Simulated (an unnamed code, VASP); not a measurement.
**SnSe: VASP beside the unnamed code**

Aim: how closely do two programs agree when they are given the same cell, functional and k mesh?

Method: plane waves, with VASP 6.6.1 beside it; single point at LDA, in the unnamed code.

## 1. Starting point

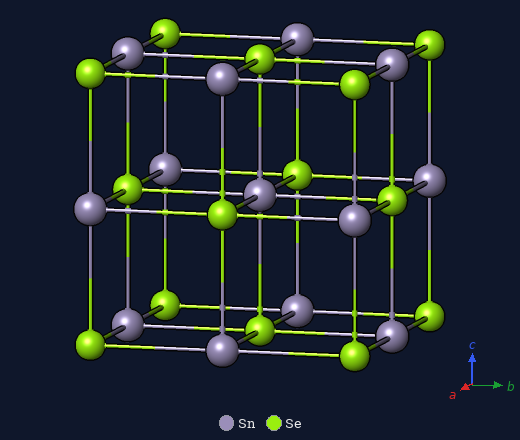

The starting structure, seen slightly off an axis (tin purple, selenium green). Some periodic images of atoms are drawn too.

Coordinates:

```xyz
8
Lattice="0.0000 -6.0200 0.0000 -6.0200 0.0000 0.0000 0.0000 0.0000 -6.0200" Properties=species:S:1:pos:R:3 pbc="T T T"
Sn    0.0000   -3.0100   -3.0100
Sn   -3.0100    0.0000   -3.0100
Sn   -3.0100   -3.0100    0.0000
Sn    0.0000    0.0000    0.0000
Se   -3.0100    0.0000    0.0000
Se    0.0000   -3.0100    0.0000
Se    0.0000    0.0000   -3.0100
Se   -3.0100   -3.0100   -3.0100
```

## 2. VASP: single point, LDA

A single point gives forces, pressure and levels at one fixed geometry, so differences don't come from the geometry; what else differs is listed under the comparison.

Lines of VASP's logs that name or quote its potential files are left out.

Input file INCAR:

```
SYSTEM = SnSe
PREC = Accurate
ENCUT = 400
EDIFF = 1E-05
NELM = 100
ISMEAR = 0
SIGMA = 0.05
LREAL = .FALSE.
ALGO = Normal
GGA = CA
NBANDS = 49
LWAVE = .FALSE.
LCHARG = .FALSE.
KPAR = 8
ICORELEVEL = 1
```

Input file POSCAR:

```
SnSe
1.0
    0.0000000000     -6.0200000000      0.0000000000
   -6.0200000000      0.0000000000      0.0000000000
    0.0000000000      0.0000000000     -6.0200000000
Sn Sn Se
1 3 4
Direct
    0.5000000000      0.0000000000      0.5000000000
    0.0000000000      0.5000000000      0.5000000000
    0.5000000000      0.5000000000      0.0000000000
    0.0000000000      0.0000000000      0.0000000000
    0.0000000000      0.5000000000      0.0000000000
    0.5000000000      0.0000000000      0.0000000000
    0.0000000000      0.0000000000      0.5000000000
    0.5000000000      0.5000000000      0.5000000000
```

Input file KPOINTS:

```
Automatic mesh
0
Gamma
4 4 4
0 0 0
```

Potentials, in the order of the species: Sn_d, Sn_d and Se (PBE family, release 64).

Command:

```
mpirun -np 8 vasp_std
```

Numbers of over 12 decimals in the logs are rounded to 6 here.

Output:

```text
[banner, memory and clock lines left out]
running    8 mpi-ranks, on    1 nodes
 distrk:  each k-point on    1 cores,    8 groups
 distr:  one band on    1 cores,    1 groups

 POSCAR found type information on POSCAR SnSnSe
 POSCAR found :  3 types and       8 ions
|                                                                             |
|           W    W    AA    RRRRR   N    N  II  N    N   GGGG   !!!           |
|           W    W   A  A   R    R  NN   N  II  NN   N  G    G  !!!           |
|           W    W  A    A  R    R  N N  N  II  N N  N  G       !!!           |
|           W WW W  AAAAAA  RRRRR   N  N N  II  N  N N  G  GGG   !            |
|           WW  WW  A    A  R   R   N   NN  II  N   NN  G    G                |
|           W    W  A    A  R    R  N    N  II  N    N   GGGG   !!!           |
|                                                                             |
|     For optimal performance we recommend to set                             |
|       NCORE = 2 up to number-of-cores-per-socket                            |
|     NCORE specifies how many cores store one orbital (NPAR=cpu/NCORE).      |
|     This setting can greatly improve the performance of VASP for DFT.       |
|     The default, NCORE=1 might be grossly inefficient on modern             |
|     multi-core architectures or massively parallel machines. Do your        |
|     Unfortunately you need to use the default for GW and RPA                |
|     calculations (for HF NCORE is supported but not extensively tested      |
|     yet).                                                                   |
|                                                                             |

|                                                                             |
|               ----> ADVICE to this user running VASP <----                  |
|                                                                             |
|     You enforced a specific xc type in the INCAR file but a different       |
|     [... a line on the potential file left out ...]
|     I HOPE YOU KNOW WHAT YOU ARE DOING!                                     |
|                                                                             |

 LDA part: xc-table for (Slater(with rela. corr.)+CA(PZ))
 , standard interpolation
 POSCAR, INCAR and KPOINTS ok, starting setup
 FFT: planning ... GRIDC
 FFT: planning ... GRID_SOFT
 FFT: planning ... GRID
 WAVECAR not read
 entering main loop
       N       E                     dE             d eps       ncg     rms          rms(c)
DAV:   1     0.776397138576E+03    0.77640E+03   -0.31460E+04  1028   0.174E+03
DAV:   2     0.915931645452E+02   -0.68480E+03   -0.66576E+03  1004   0.512E+02
DAV:   3    -0.306353197333E+02   -0.12223E+03   -0.11644E+03  1162   0.187E+02
DAV:   4    -0.385409623196E+02   -0.79056E+01   -0.77576E+01  1172   0.487E+01
DAV:   5    -0.388180005619E+02   -0.27704E+00   -0.27659E+00  1323   0.930E+00    0.565E+00
DAV:   6    -0.380605495536E+02    0.75745E+00   -0.16791E+00  1293   0.691E+00    0.343E+00
DAV:   7    -0.380553068814E+02    0.52427E-02   -0.42756E-01  1168   0.238E+00    0.151E+00
DAV:   8    -0.380516368061E+02    0.36701E-02   -0.41618E-02  1268   0.111E+00    0.259E-01
DAV:   9    -0.380502604897E+02    0.13763E-02   -0.73993E-03  1146   0.473E-01    0.698E-02
DAV:  10    -0.380503277309E+02   -0.67241E-04   -0.75333E-04  1355   0.157E-01    0.264E-02
DAV:  11    -0.380503335154E+02   -0.57845E-05   -0.40518E-05   914   0.337E-02
   1 F= -.38050334E+02 E0= -.38050334E+02  d E =-.583789E-13
```

Parts of OUTCAR (step 2):

```text
ion  position               nearest neighbor table
   1  0.500  0.000  0.500-   6 3.01   7 3.01   8 3.01   6 3.01   8 3.01   7 3.01
   2  0.000  0.500  0.500-   5 3.01   7 3.01   8 3.01   5 3.01   7 3.01   8 3.01
   3  0.500  0.500  0.000-   5 3.01   6 3.01   8 3.01   8 3.01   6 3.01   5 3.01
   4  0.000  0.000  0.000-   5 3.01   6 3.01   7 3.01   7 3.01   5 3.01   6 3.01
   5  0.000  0.500  0.000-   2 3.01   3 3.01   4 3.01   2 3.01   4 3.01   3 3.01
   6  0.500  0.000  0.000-   1 3.01   3 3.01   4 3.01   1 3.01   3 3.01   4 3.01
   7  0.000  0.000  0.500-   1 3.01   2 3.01   4 3.01   4 3.01   2 3.01   1 3.01
   8  0.500  0.500  0.500-   1 3.01   2 3.01   3 3.01   3 3.01   1 3.01   2 3.01

  LATTYP: Found a simple cubic cell.
 ALAT       =     6.0200000000

 Subroutine GETGRP returns: Found 48 space group operations
 (whereof 16 operations were pure point group operations)

The static configuration has the point symmetry D_4h.
 The point group associated with its full space group is O_h .

 Found     10 irreducible k-points:

   k-points           NKPTS =     10   k-points in BZ     NKDIM =     10   number of bands    NBANDS=     49

   dimension x,y,z NGX =    40 NGY =   40 NGZ =   40
   dimension x,y,z NGXF=    80 NGYF=   80 NGZF=   80

   ENCUT  =  400.0 eV  29.40 Ry    5.42 a.u.   9.82  9.82  9.82*2*pi/ulx,y,z

   NELECT =      80.0000    total number of electrons

 k-points in reciprocal lattice and weights: Automatic mesh
   0.00000000  0.00000000  0.00000000       0.016
   0.25000000  0.00000000  0.00000000       0.094
   0.50000000  0.00000000  0.00000000       0.047
   0.25000000  0.25000000  0.00000000       0.188
   0.50000000  0.25000000  0.00000000       0.188
   0.50000000  0.50000000  0.00000000       0.047
   0.25000000  0.25000000  0.25000000       0.125
   0.50000000  0.25000000  0.25000000       0.188
   0.50000000  0.50000000  0.25000000       0.094
   0.50000000  0.50000000  0.50000000       0.016

 the core state eigenenergies are
   1-  1s -28998.0006  2s  -4369.4505  2p  -3921.0816  3s   -835.5623  3p   -689.1113
       3d   -463.8366  4s   -124.2803  4p    -80.0363
   2-  1s -28998.0006  2s  -4369.4505  2p  -3921.0816  3s   -835.5624  3p   -689.1114
       3d   -463.8367  4s   -124.2803  4p    -80.0363
   3-  1s -28998.0006  2s  -4369.4505  2p  -3921.0816  3s   -835.5624  3p   -689.1114
       3d   -463.8367  4s   -124.2803  4p    -80.0363
   4-  1s -28998.0006  2s  -4369.4505  2p  -3921.0816  3s   -835.5624  3p   -689.1114
       3d   -463.8367  4s   -124.2803  4p    -80.0363
   5-  1s -12492.2111  2s  -1595.7267  2p  -1402.0750  3s   -202.4060  3p   -141.8781
       3d    -42.0671
   6-  1s -12492.2102  2s  -1595.7259  2p  -1402.0742  3s   -202.4054  3p   -141.8775
       3d    -42.0665
   7-  1s -12492.2102  2s  -1595.7259  2p  -1402.0742  3s   -202.4054  3p   -141.8775
       3d    -42.0665
   8-  1s -12492.2102  2s  -1595.7259  2p  -1402.0742  3s   -202.4054  3p   -141.8775
       3d    -42.0665

 E-fermi :   5.4206

 k-point     1 :       0.0000    0.0000    0.0000
  band No.  band energies     occupation
    ...
     36       1.6408      2.00000
     37       1.6408      2.00000
     38       3.1002      2.00000
     39       3.1002      2.00000
     40       3.1002      2.00000
     41       8.2570      0.00000
     42       8.2570      0.00000
     43       8.2570      0.00000
     44       9.4935      0.00000
     45       9.4935      0.00000
    ...

 k-point     2 :       0.2500    0.0000    0.0000
  band No.  band energies     occupation
    ...
     36       2.8306      2.00000
     37       2.8306      2.00000
     38       2.8434      2.00000
     39       2.8434      2.00000
     40       4.0769      2.00000
     41       7.4766      0.00000
     42       8.4876      0.00000
     43       8.7281      0.00000
     44       8.7281      0.00000
     45       8.8663      0.00000
    ...

 k-point     3 :       0.5000    0.0000    0.0000
  band No.  band energies     occupation
    ...
     36       2.2944      2.00000
     37       3.5612      2.00000
     38       3.5612      2.00000
     39       4.4651      2.00000
     40       4.4652      2.00000
     41       6.6840      0.00000
     42       6.6840      0.00000
     43       7.3261      0.00000
     44       7.3261      0.00000
     45       9.1713      0.00000
    ...

  Total       -4.5975193     -4.5975193     -4.5975193      0.0000000      0.0000000     -0.0000000
  in kB      -33.7632828    -33.7632828    -33.7632828      0.0000000      0.0000000     -0.0000000
  external PRESSURE =     -33.7632828 kB  Pullay stress =       0.0000000 kB

  energy-cutoff  :      400.00
  volume of cell :      218.17
      direct lattice vectors                 reciprocal lattice vectors
     0.000000000 -6.020000000  0.000000000     0.000000000 -0.166112957  0.000000000
    -6.020000000  0.000000000  0.000000000    -0.166112957  0.000000000  0.000000000
     0.000000000  0.000000000 -6.020000000     0.000000000  0.000000000 -0.166112957

 POSITION                                       TOTAL-FORCE (eV/Angst)
 -----------------------------------------------------------------------------------
      0.00000     -3.01000     -3.01000         0.000000      0.000000      0.000000
     -3.01000      0.00000     -3.01000         0.000000      0.000000      0.000000
     -3.01000     -3.01000      0.00000         0.000000      0.000000      0.000000
      0.00000      0.00000      0.00000         0.000000      0.000000      0.000000
     -3.01000      0.00000      0.00000         0.000000      0.000000      0.000000
      0.00000     -3.01000      0.00000         0.000000      0.000000      0.000000
      0.00000      0.00000     -3.01000         0.000000      0.000000      0.000000
     -3.01000     -3.01000     -3.01000         0.000000      0.000000      0.000000
 -----------------------------------------------------------------------------------
    total drift:                               -0.000000      0.000000      0.000000

  FREE ENERGIE OF THE ION-ELECTRON SYSTEM (eV)
  ---------------------------------------------------
  free  energy   TOTEN  =       -38.0503335154 eV

  energy  without entropy=      -38.0503335154  energy(sigma->0) =      -38.05033352

[... 3 further parts left out ...]
```

The run ends at a pressure of -3.38 GPa.

## 3. The unnamed code: single point, LDA

The unnamed code runs on its default PAW (the set named soft_2) files.

The same cell, functional (in two slightly different forms), mesh and smearing now go to the unnamed code, which takes its cutoff from its data sets.

Input file input.yaml:

```yaml
crystal:
  lattice:
    - [0.0, -6.02, 0.0]
    - [-6.02, 0.0, 0.0]
    - [0.0, 0.0, -6.02]
  atoms:
    - { symbol: Sn, position: [0.5, 0.0, 0.5] }
    - { symbol: Sn, position: [0.0, 0.5, 0.5] }
    - { symbol: Sn, position: [0.5, 0.5, 0.0] }
    - { symbol: Sn, position: [0.0, 0.0, 0.0] }
    - { symbol: Se, position: [0.0, 0.5, 0.0] }
    - { symbol: Se, position: [0.5, 0.0, 0.0] }
    - { symbol: Se, position: [0.0, 0.0, 0.5] }
    - { symbol: Se, position: [0.5, 0.5, 0.5] }
hamiltonian:
  xc: lda
  pseudopotentials: { kind: paw }
kpoints:
  mp_grid: { grid: [4, 4, 4] }
scf:
  occupations: { method: gaussian, width: 0.05 }
  n_extra_bands: 6
output:
  forces: true
  stress: true
  eigenvalues: true
```

Command:

```
dft run input.yaml --threads 4 --pin off --max-ram 9216MiB --backend cpu --events-out ev --progress --plain --runs-dir out
```

Output:

```text
scf.n_extra_bands = 6 over 60 filled bands (N_el = 120.0): the run solves 66 bands
Engine: dft, x86_64-unknown-linux-gnu
Pseudopotentials: kind: paw
Pseudopotential: Sn, paw, valence charge 14, recommended cutoff 420 eV (normal), Sn.paw
Pseudopotential: Se, paw, valence charge 16, recommended cutoff 420 eV (normal), Se.paw
Functional definition: SPW92
  exchange = slater_x
  correlation = pw_c
Crystal: 8 atoms, lattice volume = 218.167 Å³
Basis set: ecut = 420 eV, 4337 PW (Γ)
Bands: 66, of which v1, the nominal top of the filled ones, is band 60 counted from 1 (59 counted from 0)
Symmetry: 192 space group operations
Space group: Fm-3m (ITA 225), of the structure as read, at distance tolerance 6.0e-5 Å
k-points: 10 of 64
Non-local potential: Sn, projectors of the file, l = 0: 2, l = 1: 2, l = 2: 2, l = 3: 2
Non-local potential: Se, projectors of the file, l = 0: 2, l = 1: 2, l = 2: 3, l = 3: 1
PAW form: soft (Blöchl's): semilocal exchange-correlation on the pseudo side does not see the compensation charge
PAW frozen core: Sn, regenerated for the run's functional, and the local potential with it (the file was generated under x = pbe(κ = 0.804, μ = 0.219515), c = pbe(β = 0.066725))
PAW frozen core: Se, regenerated for the run's functional, and the local potential with it (the file was generated under x = pbe(κ = 0.804, μ = 0.219515), c = pbe(β = 0.066725))
PAW one-centre angular grid: Sn, 590 points (default); XC on 64 Gauss nodes
PAW one-centre angular grid: Se, 590 points (default); XC on 64 Gauss nodes
Initial density: superposition of atomic densities (neutral atoms: chi_scale 0, normalization atom), corrected by the library's trained network
Initial wavefunctions: pseudopotential atomic-orbital guess
Functional: x = slater, c = lda
SCF iter   1: F=—  HF=-45054.434348 eV  |F-HF|=—  |Δ(HF+E_count)|=         —  Δρ=5.00e-3  dr2=3.42e-2  ethr=1.77e-3  ⟨swp⟩=5.7  Hψ=2383  notcnv=0
preconditioner: auto → Resta (q_TF=auto, 2.470 Å⁻¹)  ε∞=3.1  [insulator: Δε(μ)=0.625 eV  Ē_g=15.627 eV  σ=0.050 eV  W_gap=1.00  n_scr=56 (ndim 8)  ℏωp=22.5 eV  f_vac=0.015  D(μ)=0.00/eV (n_scr^D=0)  ε∞_Penn≈3.1]
SCF iter   2: F=—  HF=-45054.417082 eV  |F-HF|=—  |Δ(HF+E_count)|=   1.73e-2  Δρ=2.51e-3  dr2=7.07e-3  ethr=2.85e-5  ⟨swp⟩=3.0  Hψ=1232  notcnv=0  defer=13
SCF iter   3: F=—  HF=-45054.414529 eV  |F-HF|=—  |Δ(HF+E_count)|=   2.55e-3  Δρ=4.07e-4  dr2=5.07e-4  ethr=5.89e-6  ⟨swp⟩=2.0  Hψ=842  notcnv=0  defer=14
SCF iter   4: F=—  HF=-45054.414341 eV  |F-HF|=—  |Δ(HF+E_count)|=   1.89e-4  Δρ=1.54e-4  dr2=4.07e-5  ethr=4.23e-7  ⟨swp⟩=2.0  Hψ=1242  notcnv=0  defer=14
SCF iter   5: F=—  HF=-45054.414274 eV  |F-HF|=—  |Δ(HF+E_count)|=   6.64e-5  Δρ=2.17e-5  dr2=6.37e-7  ethr=3.39e-8  ⟨swp⟩=2.0  Hψ=1242  notcnv=0  defer=14
SCF iter   6: F=—  HF=-45054.414274 eV  |F-HF|=—  |Δ(HF+E_count)|=   2.96e-7  Δρ=1.11e-5  dr2=1.78e-7  ethr=8.33e-11  ⟨swp⟩=9.5  Hψ=3248  notcnv=0
SCF iter   7: F=-45054.414274 eV  HF=-45054.414274 eV  |F-HF|=1.31e-8  |Δ(HF+E_count)|=   1.06e-7  Δρ=2.95e-6  dr2=1.34e-8  ethr=8.33e-11  ⟨swp⟩=4.1  Hψ=2495  notcnv=0
SCF 1 converged in 7 iterations: F = -45054.414274 eV  dr2 = 1.34e-8
  greatest PAW one-centre occupation: 1.000 electrons in one spin orbital (limit 2), on the Se atom at site 7 (counted from 0), in its partial waves of l = 2
SCF converged after 7 iterations
Free energy (F): -45054.414274 eV
Harris-Foulkes:  -45054.414274 eV  (|F-HF|=1.31e-8)
Internal energy: -45054.414274 eV  (E = F + TS)
E sigma→0 (E₀):  -45054.414274 eV
Fermi energy:    8.943476 eV
--- Per-component energies (eV) ---
  E_band       = -1948.993460
  E_kinetic    = 1218.067259
  E_local      = -13351.676662  (includes V_loc(G=0)·N_el)
  E_nonlocal   = -2470.278099
  E_hartree    = 6994.083851
  E_xc         = -1932.726995
  E_vxc        = -789.884988  (∫ρ·V_xc dr)
  E_paw        = -23272.906369  (= ΣΔE_a)
  E_vpaw       = -543.377396  (= ΣTr[D̂ρ^β])
  E_aug_tail   = -0.002353  (compensation charges beyond the density's cutoff)
  E_ewald      = -12249.543947
  E_core_change = 10.569042  (= ΣΔE_core)
  E_smearing   = -0.000000  (= −TS)
  E_closure    = -0.000000  (closes the sum)
  Σ components = -45054.414274   (vs F -45054.414274, Δ=0.00e0)
--- Forces (eV/Å), atoms counted from 1 ---
  atom   1  Sn    -0.00000000     0.00000000    -0.00000000
  atom   2  Sn    -0.00000000     0.00000000    -0.00000000
  atom   3  Sn    -0.00000000     0.00000000    -0.00000000
  atom   4  Sn    -0.00000000     0.00000000    -0.00000000
  atom   5  Se    -0.00000000     0.00000000    -0.00000000
  atom   6  Se    -0.00000000     0.00000000    -0.00000000
  atom   7  Se    -0.00000000     0.00000000    -0.00000000
  atom   8  Se    -0.00000000     0.00000000    -0.00000000
  max |Σ_I F_I| component: 1.67e-28 eV/Å
--- Stress (GPa, compression-positive) ---
       -3.477447       0.000000      -0.000000
        0.000000      -3.477447       0.000000
       -0.000000       0.000000      -3.477447
  P = ⅓ Tr σ = -3.4774 GPa (-34.774 kbar)
--- Band table (eV; the first three rows and the last of 10) ---
  k-point 0: bands = [... 56 lower, 5.1194, 6.5740, 6.5740, 6.5740, 11.7446, 11.7446, 11.7446, 12.9590, ... 2 higher]
  k-point 1: bands = [... 56 lower, 6.2992, 6.3183, 6.3183, 7.5385, 10.9465, 11.9753, 12.1907, 12.1907, ... 2 higher]
  k-point 2: bands = [... 56 lower, 7.0257, 7.0257, 7.9249, 7.9249, 10.1529, 10.1529, 10.7870, 10.7870, ... 2 higher]
  k-point 9: bands = [... 56 lower, 8.6399, 8.6399, 8.6399, 8.6399, 9.2471, 9.2471, 9.2471, 9.2471, ... 2 higher]
```

Run time: 1.5 s. Hardware: 4 threads of Intel Xeon 6975P-C (Granite Rapids), shared host; peak memory 0.72 GiB.

Reading the cycles: dr2 is the Hartree energy of the density residual (eV), the measure of convergence; HF is the Harris–Foulkes estimate of the energy, which meets the free energy F at convergence.

The run ends at a pressure of -3.48 GPa.

## 4. Differences

Known differences besides the PAW data sets themselves: the two LDA forms differ slightly; the data sets hold 120 valence electrons in the unnamed code (default PAW (the set named soft_2) files) and 80 in VASP; the cutoff is 420 eV in the unnamed code and 400 eV in VASP; the unnamed code makes its cores anew for this functional, VASP keeps those of its PBE data sets. Total energies have different zeros and are not compared.

Compared:

```
              quantity  unnamed  VASP  difference
        pressure (GPa)   -3.48  -3.38       -0.10
gap on the k mesh (eV)   0.607  0.629      -0.022
```

The unnamed code's pressure holds a Pulay correction of 0.03 GPa; VASP's holds none.

## 5. Outcome

```yaml
difference_in_gap_on_the_k_mesh_single_point_lda: -0.022 eV
```

The difference in gap on the k mesh is -0.022 eV (single point, LDA), within the 0.08 eV picked in this series as the mark of a large difference. How closely two codes agree says nothing of how well the functional describes the real material.

[Lines on the potential files, build, host, timing and source positions are cut from VASP's logs without a mark.]

[Logs are printed without paths, hosts, clocks, repeated set-up lines and the standing remarks that a program may print on its own settings, such as how far it seeks lower states.]

[Hosts, paths, dates, database ids (printed as entryN), source tags and the programs' standing remarks are cut or masked in the printed files.]
